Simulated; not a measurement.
**Single-point calculation, with input and output: ZrIr3**

- system: ZrIr3 (Pm-3m, 4 atoms in the cell)
- method: DFT PBE, scalar-relativistic, plane waves, PAW, no spin polarisation

The structure derives from an entry of the Crystallography Open Database. Figures and captions count atoms from 1; the log counts them from 0 in places.

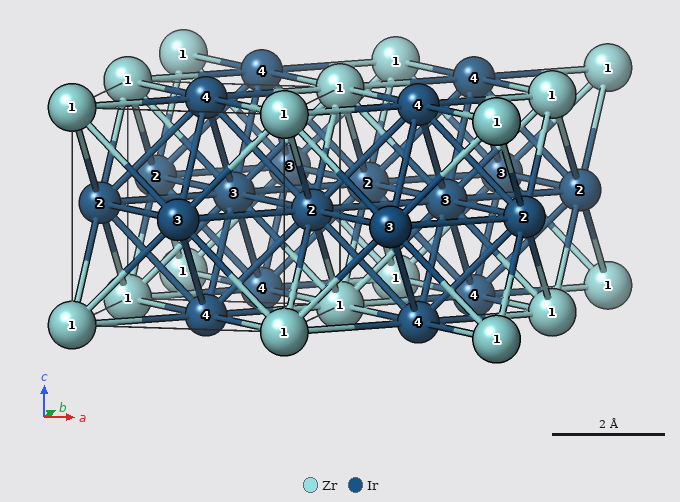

Fig. 1: The structure as given in the input (ball-and-stick view of the cell of the calculation, repeated 2 × 2 × 1, seen slightly off an axis; atoms are numbered from 1 in the order of the input).

Input:
```yaml
crystal:
  lattice:
    - [3.94, 0.0, 0.0]
    - [0.0, 3.94, 0.0]
    - [0.0, 0.0, 3.94]
  atoms:
    - { symbol: Zr, position: [0.0, 0.0, 0.0] }
    - { symbol: Ir, position: [0.0, 0.5, 0.5] }
    - { symbol: Ir, position: [0.5, 0.0, 0.5] }
    - { symbol: Ir, position: [0.5, 0.5, 0.0] }
basis:
  ecutwfc: 420
kpoints:
  mp_grid: { grid: [4, 4, 4] }
hamiltonian:
  xc: pbe
scf:
  occupations: { method: gaussian, width: 0.1 }
output:
  forces: true
  stress: true
  eigenvalues: true
```

Run on 2 threads of Intel Xeon (Sapphire Rapids), 16 GiB of memory available, shared host.

Run as:
```bash
dft run input.yaml --threads 2 --pin off --max-ram 5120MiB --backend cpu --events-out ev --progress --plain --runs-dir out
```

Output:
```
Engine: dft, x86_64-unknown-linux-gnu
Pseudopotentials: kind: paw
Pseudopotential: Zr, paw, valence charge 12, recommended cutoff 420 eV (normal), Zr.paw
Pseudopotential: Ir, paw, valence charge 17, recommended cutoff 420 eV (normal), Ir.paw
Functional definition: PBE
  parameter kappa = 0.804
  parameter beta = 0.06672455060314922
  exchange = pbe_x(kappa = kappa, mu = beta*pi^2/3)
  correlation = pbe_c(beta = beta)
Crystal: 4 atoms, lattice volume = 61.163 Å³
Basis set: ecut = 420 eV, 1213 PW (Γ), exchange–correlation on 54×54×54 points (8 copies of the dense FFT grid, shifted against one another)
Bands: 38, of which v1, the nominal top of the filled ones, is band 32 counted from 1 (31 counted from 0)
Symmetry: 48 space group operations
Space group: Pm-3m (ITA 221), of the structure as read, at distance tolerance 3.9e-5 Å
k-points: 10 of 64
Non-local potential: Zr, projectors of the file, l = 0: 3, l = 1: 2, l = 2: 2, l = 3: 2
Non-local potential: Ir, projectors of the file, l = 0: 3, l = 1: 2, l = 2: 2, l = 3: 1
PAW form: soft (Blöchl's): semilocal exchange-correlation on the pseudo side does not see the compensation charge
PAW one-centre angular grid: Zr, 590 points (default); XC on 64 Gauss nodes
PAW one-centre angular grid: Ir, 590 points (default); XC on 64 Gauss nodes
Initial density: superposition of atomic densities (neutral atoms: chi_scale 0, normalization atom), corrected by the library's trained network
Initial wavefunctions: pseudopotential atomic-orbital guess
Functional: x = pbe(κ = 0.804, μ = 0.2195149727645171), c = pbe(β = 0.06672455060314922)
SCF iter   1: F=—  HF=-39992.684913 eV  |F-HF|=—  |Δ(HF+E_count)|=         —  Δρ=4.08e-3  dr2=5.84e-3  ethr=1.77e-3  ⟨swp⟩=4.9  Hψ=1192  notcnv=0
preconditioner: auto → Resta (q_TF=auto, 2.742 Å⁻¹)  ε∞=9.8  [insulator: Δε(μ)=0.183 eV  Ē_g=9.730 eV  σ=0.100 eV  W_gap=0.80  n_scr=18 (ndim 8)  ℏωp=28.9 eV  f_vac=0.000  D(μ)=1.75/eV (n_scr^D=18)  ε∞_Penn≈9.8]
SCF iter   2: F=—  HF=-39992.686917 eV  |F-HF|=—  |Δ(HF+E_count)|=   2.00e-3  Δρ=2.21e-3  dr2=1.68e-3  ethr=9.27e-6  ⟨swp⟩=2.0  Hψ=582  notcnv=0
SCF iter   3: F=—  HF=-39992.687053 eV  |F-HF|=—  |Δ(HF+E_count)|=   1.36e-4  Δρ=3.12e-4  dr2=3.72e-5  ethr=2.66e-6  ⟨swp⟩=2.0  Hψ=510  notcnv=0
automatic band count: iteration 3 solves 37 bands in place of 38: the levels show a gap, and the empty bands left out lie too high to hold charge; the band table lists the bands solved (type scf.n_extra_bands for more)
SCF iter   4: F=—  HF=-39992.687097 eV  |F-HF|=—  |Δ(HF+E_count)|=   4.44e-5  Δρ=5.99e-5  dr2=1.65e-6  ethr=5.91e-8  ⟨swp⟩=2.0  Hψ=517  notcnv=0
iter 5 did not close the SCF: its close was put off for the readings that it lacked (scf_convergence_deferred on its scf_iter line)
SCF iter   5: F=-39992.687097 eV  HF=-39992.687097 eV  |F-HF|=1.57e-8  |Δ(HF+E_count)|=   1.32e-8  Δρ=1.28e-5  dr2=7.75e-8  ethr=2.63e-9  ⟨swp⟩=2.6  Hψ=629  notcnv=0
SCF iter   6: F=-39992.687097 eV  HF=-39992.687097 eV  |F-HF|=5.82e-11  |Δ(HF+E_count)|=   2.18e-9  Δρ=1.77e-6  dr2=1.22e-9  ethr=1.23e-10  ⟨swp⟩=3.1  Hψ=1173  notcnv=0
SCF 1 converged in 6 iterations: F = -39992.687097 eV  dr2 = 1.22e-9
  greatest PAW one-centre occupation: 1.000 electrons in one spin orbital (limit 2), on the Ir atom at site 2 (counted from 0), in its partial waves of l = 0
SCF converged after 6 iterations
Free energy (F): -39992.687097 eV
Harris-Foulkes:  -39992.687097 eV  (|F-HF|=5.82e-11)
Internal energy: -39992.676843 eV  (E = F + TS)
E sigma→0 (E₀):  -39992.681970 eV
Entropy (-TS):   -0.010254 eV (-2.564 meV/atom)
Fermi energy:    22.693853 eV
--- Per-component energies (eV) ---
  E_band       = -355.480765
  E_kinetic    = 2208.523686
  E_local      = -4039.717753  (includes V_loc(G=0)·N_el)
  E_nonlocal   = 296.948618
  E_hartree    = 1525.475537
  E_xc         = -969.167310
  E_vxc        = -1096.004258  (∫ρ·V_xc dr)
  E_paw        = -30624.193519  (= ΣΔE_a)
  E_vpaw       = -776.183179  (= ΣTr[D̂ρ^β])
  E_aug_tail   = 0.000211  (compensation charges beyond the density's cutoff)
  E_ewald      = -8390.546312
  E_smearing   = -0.010254  (= −TS)
  E_closure    = 0.000000  (closes the sum)
  Σ components = -39992.687097   (vs F -39992.687097, Δ=0.00e0)
--- Forces (eV/Å), atoms counted from 1 ---
  atom   1  Zr    -0.00000000     0.00000000    -0.00000000
  atom   2  Ir     0.00000000     0.00000000     0.00000000
  atom   3  Ir    -0.00000000    -0.00000000    -0.00000000
  atom   4  Ir    -0.00000000    -0.00000000     0.00000000
  max |Σ_I F_I| component: 6.38e-29 eV/Å
--- Stress (GPa, compression-positive) ---
        7.913886       0.000000       0.000000
       -0.000000       7.913886       0.000000
       -0.000000       0.000000       7.913886
  P = ⅓ Tr σ = 7.9139 GPa (79.139 kbar)
--- Band table (eV; the first three rows and the last of 10) ---
  k-point 0: bands = ["-69.2896", "-69.2435", "-69.2435", "-26.3868", "-26.3868", "-26.3868", "-26.0827", "-26.0827", "-26.0827", "-25.9743", "-25.9743", "-25.9743", "-25.4105", "-3.5177", "-3.5177", "-3.5177", "13.5617", "16.3605", "16.3605", "16.5065", "16.9287", "16.9287", "16.9287", "20.3612", "20.3612", "20.3612", "22.5918", "22.5918", "23.9622", "24.4977", "24.4977", "24.4977", "25.6869", "25.6869", "25.6869", "27.0402", "27.0402"]
  k-point 1: bands = ["-69.2837", "-69.2494", "-69.2435", "-26.3559", "-26.3559", "-26.3460", "-26.0942", "-26.0942", "-26.0854", "-26.0657", "-25.9944", "-25.9944", "-25.3602", "-3.5911", "-3.5312", "-3.5312", "14.4274", "16.7879", "17.0628", "17.0685", "17.2701", "17.5438", "17.5438", "19.7855", "20.7314", "20.7314", "21.8536", "22.0612", "22.0612", "22.6033", "22.7719", "23.1251", "24.5002", "25.6034", "25.6034", "26.4968", "26.6929"]
  k-point 2: bands = ["-69.2742", "-69.2589", "-69.2435", "-26.3168", "-26.3168", "-26.2346", "-26.2200", "-26.1167", "-26.1167", "-26.0881", "-26.0118", "-26.0118", "-25.3177", "-3.6632", "-3.5445", "-3.5445", "15.9739", "16.9478", "17.7992", "17.8670", "18.1743", "18.9681", "19.1407", "19.1407", "19.4175", "19.4175", "20.5650", "20.8988", "21.4394", "21.5714", "21.5714", "22.9445", "24.3495", "24.3495", "24.5027", "25.6774", "26.0074"]
  k-point 9: bands = ["-69.2587", "-69.2587", "-69.2587", "-26.5604", "-26.2983", "-26.2983", "-26.2983", "-26.0439", "-26.0439", "-25.9416", "-25.9416", "-25.9416", "-25.4005", "-3.5714", "-3.5714", "-3.5714", "16.0329", "16.0329", "16.0329", "17.1544", "19.5517", "19.5517", "19.5517", "20.2660", "20.2660", "20.2660", "20.9495", "20.9495", "22.4227", "23.7999", "23.7999", "23.7999", "23.9843", "23.9843", "23.9843", "26.3332", "26.3332"]
```

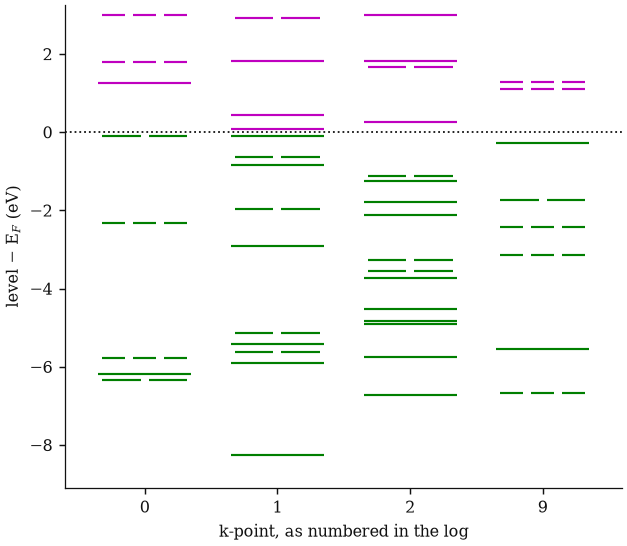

Fig. 2: Kohn–Sham levels near the Fermi level (dotted) at the few k-points that the log prints; levels within 0.02 eV of each other stand side by side. The system is metallic on the full mesh.

Key numbers:

- outcome: converged
- space group (tolerance 0.01 Å): Pm-3m (221)
- electrons treated: 63
- free energy: −39992.6871 eV
- Fermi energy: 22.694 eV
- gap on the k-point mesh: none (metallic)
- pressure: 7.91 GPa
- largest force (length of the vector): under 0.001 eV/Å
- wall time: 0.6 s (CPU time 1 s)
- peak memory: 0.4 GiB

Remarks:

Spin–orbit coupling is left out, which matters for Ir. The cell is under a pressure of 7.9 GPa at this level, so it is not at its equilibrium volume.
